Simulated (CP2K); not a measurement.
# C3H4 (propyne): BLYP-D3(BJ)/DZVP-MOLOPT-SR-GTH (core potential)

Aim: the vertical ionisation energy of C3H4 (propyne) at BLYP-D3(BJ)/DZVP-MOLOPT-SR-GTH (core potential), from 2 runs. 

The results are computed with CP2K 2026.2.

1 further run of the same task is left out (set aside as unsound or not needed).

**Experimental background.**

From NIST CCCBDB, for the gas: dipole moment 0.78 D.

The runs below are set against these values where they give the same quantity.

### Step 1. The system as given

C3H4 has 7 atoms, charge 0, and is taken as a singlet. As SMILES, `C#CC`. The shape is that of a PBE0-D4/def2-TZVP optimisation.

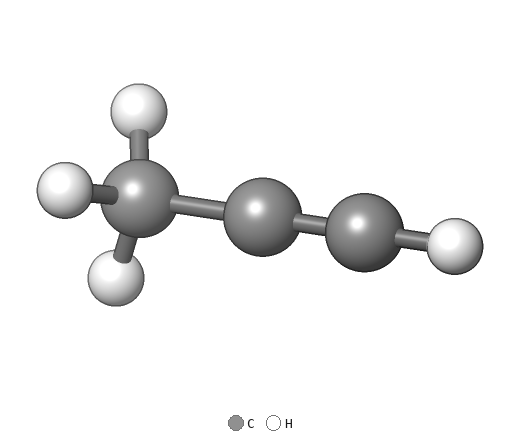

The structure, seen from a chosen angle (carbon grey, hydrogen white).

### Step 2. A single-point energy at BLYP-D3(BJ)/DZVP-MOLOPT-SR-GTH (core potential)

run.inp

```
&GLOBAL
   PROJECT_NAME run
   RUN_TYPE ENERGY
   PRINT_LEVEL MEDIUM
&END GLOBAL

&FORCE_EVAL
   METHOD Quickstep
   &DFT
      BASIS_SET_FILE_NAME BASIS_MOLOPT
      POTENTIAL_FILE_NAME GTH_POTENTIALS
      CHARGE 0
      MULTIPLICITY 1
      &QS
         METHOD GPW
         EPS_DEFAULT 1.0E-10
      &END QS
      ! plane-wave cutoff in Ry
      &MGRID
         CUTOFF 400
         REL_CUTOFF 50
         NGRIDS 4
      &END MGRID
      &POISSON
         PERIODIC NONE
         POISSON_SOLVER MULTIPOLE
      &END POISSON
      ! SCF settings
      &SCF
         SCF_GUESS ATOMIC
         EPS_SCF 1.0E-06
         MAX_SCF 50
         &OT ON
            MINIMIZER DIIS
            PRECONDITIONER FULL_ALL
         &END OT
         &OUTER_SCF
            EPS_SCF 1.0E-06
            MAX_SCF 8
         &END OUTER_SCF
      &END SCF
      &XC
         &XC_FUNCTIONAL BLYP
         &END XC_FUNCTIONAL
         &VDW_POTENTIAL
            POTENTIAL_TYPE PAIR_POTENTIAL
            &PAIR_POTENTIAL
               TYPE DFTD3(BJ)
               PARAMETER_FILE_NAME dftd3.dat
               REFERENCE_FUNCTIONAL BLYP
               R_CUTOFF 15
            &END PAIR_POTENTIAL
         &END VDW_POTENTIAL
      &END XC
      &PRINT
         &MOMENTS
            PERIODIC F
            REFERENCE COM
            MAX_MOMENT 1
         &END MOMENTS
         &MO_CUBES
            NLUMO 3
            NHOMO -1
            WRITE_CUBE F
         &END MO_CUBES
         &HIRSHFELD OFF
         &END HIRSHFELD
      &END PRINT
   &END DFT
   &SUBSYS
      ! box in angstrom
      &CELL
         ABC [angstrom] 10.7 9.2 9.6
         PERIODIC NONE
      &END CELL
      &COORD
         C     -1.347190    -0.669570    -0.791960
         C     -0.396330    -0.196990    -0.233110
         C      0.752130     0.373790     0.442180
         H     -2.190260    -1.088470    -1.287720
         H      1.261230     1.096880    -0.199350
         H      0.449670     0.887820     1.357540
         H      1.470770    -0.403460     0.712420
      &END COORD
      &TOPOLOGY
         &CENTER_COORDINATES
         &END CENTER_COORDINATES
      &END TOPOLOGY
      &KIND C
         BASIS_SET DZVP-MOLOPT-SR-GTH-q4
         POTENTIAL GTH-BLYP-q4
      &END KIND
      &KIND H
         BASIS_SET DZVP-MOLOPT-SR-GTH-q1
         POTENTIAL GTH-BLYP-q1
      &END KIND
   &END SUBSYS
&END FORCE_EVAL
```

Started as:

```bash
OMP_NUM_THREADS=1 cp2k.psmp -i run.inp > run.out 2>&1
```

Log:

```text
CP2K| version string:                                       CP2K version 2026.2
[...]
 GLOBAL| Method name                                                        CP2K
[...]
 GLOBAL| Run type                                                         ENERGY
[...]
 DFT| Spin restricted Kohn-Sham (RKS) calculation                            RKS
 DFT| Multiplicity                                                             1
[...]
 DFT| Charge                                                                   0
[...]
 FUNCTIONAL| BECKE88:
 FUNCTIONAL| LYP:
[...]
 QS| Method:                                                                 GPW
[...]
 QS| Density cutoff [a.u.]:                                                200.0
[...]
 QS| Relative density cutoff [a.u.]:                                        25.0
[...]
                             - Atoms:                                          7
[...]
                             - Spherical basis functions:                     59
[...]
 Number of electrons:                                                         16
[...]
     1 OT DIIS     0.15E+00    0.7     0.21641961       -17.8192168794 -1.78E+01
[...]
    19 OT DIIS     0.15E+00    0.8     0.00000098       -19.3077244173 -6.07E-11
  *** SCF run converged in    19 steps ***
[...]
  Overlap energy of the core charge distribution:               0.00001640358918
  Self energy of the core charge distribution:                -45.69486300868962
  Core Hamiltonian energy:                                     14.53671107966047
  Hartree energy:                                              18.38635885282048
  Exchange-correlation energy:                                 -6.52889614972952
  Dispersion energy:                                           -0.00705159497085
  Total energy:                                               -19.30772441731986
[...]
                     Mulliken Population Analysis
 #  Atom  Element  Kind  Atomic population                           Net charge
       1     C        1          4.029393                             -0.029393
       2     C        1          3.929752                              0.070248
       3     C        1          4.286877                             -0.286877
       4     H        2          0.993400                              0.006600
       5     H        2          0.920223                              0.079777
       6     H        2          0.920103                              0.079897
       7     H        2          0.920252                              0.079748
 # Total charge                             16.000000                 -0.000000
[...]
  Dipole moment [Debye]
    X=  0.5498132E+00 Y=  0.2746022E+00 Z=  0.3250171E+00  Total=      0.6952245
[...]
 HOMO - LUMO gap [eV] :    6.899329
 ENERGY| Total FORCE_EVAL ( QS ) energy [hartree]            -19.307724417319857
[...]
```

Run time: 16 s. Hardware: 1 thread of Arm Neoverse V2, shared host; peak memory 0.82 GiB.

### Step 3. The doublet cation, same level

gas.inp

```
&force_eval
    method Quickstep
    &dft
        basis_set_file_name BASIS_MOLOPT
        potential_file_name GTH_POTENTIALS
        charge 1
        multiplicity 2
        lsd T
        &qs
            method GPW
            eps_default 1.0E-10
        &end qs
        &mgrid
            cutoff 400
            rel_cutoff 50
            ngrids 4
        &end mgrid
        &poisson
            periodic NONE
            poisson_solver MULTIPOLE
        &end poisson
        &scf
            scf_guess ATOMIC
            eps_scf 1.0E-06
            max_scf 50
            &ot
                minimizer DIIS
                preconditioner FULL_SINGLE_INVERSE
            &end ot
            &outer_scf
                eps_scf 1.0E-06
                max_scf 10
            &end outer_scf
        &end scf
        &xc
            &xc_functional BLYP
            &end xc_functional
            &vdw_potential
                potential_type PAIR_POTENTIAL
                &pair_potential
                    type DFTD3(BJ)
                    parameter_file_name dftd3.dat
                    reference_functional BLYP
                    r_cutoff 15
                &end pair_potential
            &end vdw_potential
        &end xc
        &print
            &moments
                periodic F
                reference COM
                max_moment 1
            &end moments
            &mo_cubes
                nlumo 3
                nhomo -1
                write_cube F
            &end mo_cubes
            &hirshfeld OFF
            &end hirshfeld
        &end print
    &end dft
    &subsys
        &cell
            abc 10.7 9.2 9.6
            periodic NONE
        &end cell
        &coord
            C      4.362555     3.926225     3.973130
            C      5.313415     4.398805     4.531980
            C      6.461875     4.969585     5.207270
            H      3.519485     3.507325     3.477370
            H      6.970975     5.692675     4.565740
            H      6.159415     5.483615     6.122630
            H      7.180515     4.192335     5.477510
        &end coord
        &kind C
            basis_set DZVP-MOLOPT-SR-GTH-q4
            potential GTH-BLYP-q4
        &end kind
        &kind H
            basis_set DZVP-MOLOPT-SR-GTH-q1
            potential GTH-BLYP-q1
        &end kind
    &end subsys
&end force_eval

&global
    project_name gas
    run_type ENERGY
    print_level MEDIUM
&end global
```

Started as:

```bash
OMP_NUM_THREADS=1 cp2k.psmp -i gas.inp > gas.out 2>&1
```

Log, shortened:

```text
CP2K| version string:                                       CP2K version 2026.2
[...]
 GLOBAL| Method name                                                        CP2K
[...]
 GLOBAL| Run type                                                         ENERGY
[...]
 DFT| Spin unrestricted (spin-polarized) Kohn-Sham calculation               UKS
 DFT| Multiplicity                                                             2
[...]
 DFT| Charge                                                                   1
[...]
 FUNCTIONAL| BECKE88:
 FUNCTIONAL| LYP:
[...]
 QS| Method:                                                                 GPW
[...]
 QS| Density cutoff [a.u.]:                                                200.0
[...]
 QS| Relative density cutoff [a.u.]:                                        25.0
[...]
                             - Atoms:                                          7
[...]
                             - Spherical basis functions:                     59
[...]
 Number of electrons:                                                          8
[...]
     1 OT DIIS     0.80E-01    1.4     0.09751819       -17.6065828552 -1.76E+01
[...]
    11 OT DIIS     0.80E-01    1.6     0.00000099       -18.9423724092 -5.76E-08
  *** SCF run converged in    11 steps ***
[...]
  Overlap energy of the core charge distribution:               0.00001640358918
  Self energy of the core charge distribution:                -45.69486300868962
  Core Hamiltonian energy:                                     14.18512538018276
  Hartree energy:                                              18.77492453473007
  Exchange-correlation energy:                                 -6.20052412401502
  Dispersion energy:                                           -0.00705159497085
  Total energy:                                               -18.94237240917348
[...]
                     Mulliken Population Analysis
 #  Atom  Element  Kind  Atomic population (alpha,beta) Net charge  Spin moment
       1     C        1         2.116796     1.576321     0.306882     0.540475
       2     C        1         2.003819     1.657269     0.338912     0.346550
       3     C        1         2.080842     2.047185    -0.128027     0.033657
[...]
  Dipole moment [Debye]
    X= -0.4894829E+00 Y= -0.1597300E+00 Z= -0.1877639E+00  Total=      0.5480533
[...]
 HOMO - LUMO gap [eV] :    0.576207
 ENERGY| Total FORCE_EVAL ( QS ) energy [hartree]            -18.942372409173476
[...]
```

Run time: 5.4 min. Hardware: 1 thread of Arm Neoverse V2, shared host; peak memory 1.1 GiB.

### Step 4. What came out

At BLYP-D3(BJ)/DZVP-MOLOPT-SR-GTH (core potential):

```
                                          quantity          value
                        singlet C3H4: total energy   -19.30772 Eh
                       singlet C3H4: dipole moment         0.70 D
                         singlet C3H4: HOMO energy       -6.06 eV
                         singlet C3H4: LUMO energy        0.84 eV
                       singlet C3H4: HOMO–LUMO gap        6.90 eV
                   singlet C3H4: dispersion energy  -18.51 kJ/mol
                      doublet cation: total energy   -18.94237 Eh
doublet cation: HOMO energy (highest over α and β)      -14.32 eV
 doublet cation: LUMO energy (lowest over α and β)      -13.74 eV
                 doublet cation: dispersion energy  -18.51 kJ/mol
                              doublet cation: ⟨S²⟩          0.752
vertical ionisation energy (to the doublet cation)       9.942 eV
```

In words: The vertical ionisation energy comes to 9.94 eV (959 kJ/mol). −ε(HOMO) before ionisation, 6.06 eV, is 3.89 eV below this ionisation energy. At BLYP-D3(BJ)/DZVP-MOLOPT-SR-GTH: The measured dipole moment is 0.78 D (NIST CCCBDB); the computed value is 0.08 D (11 %) too low.
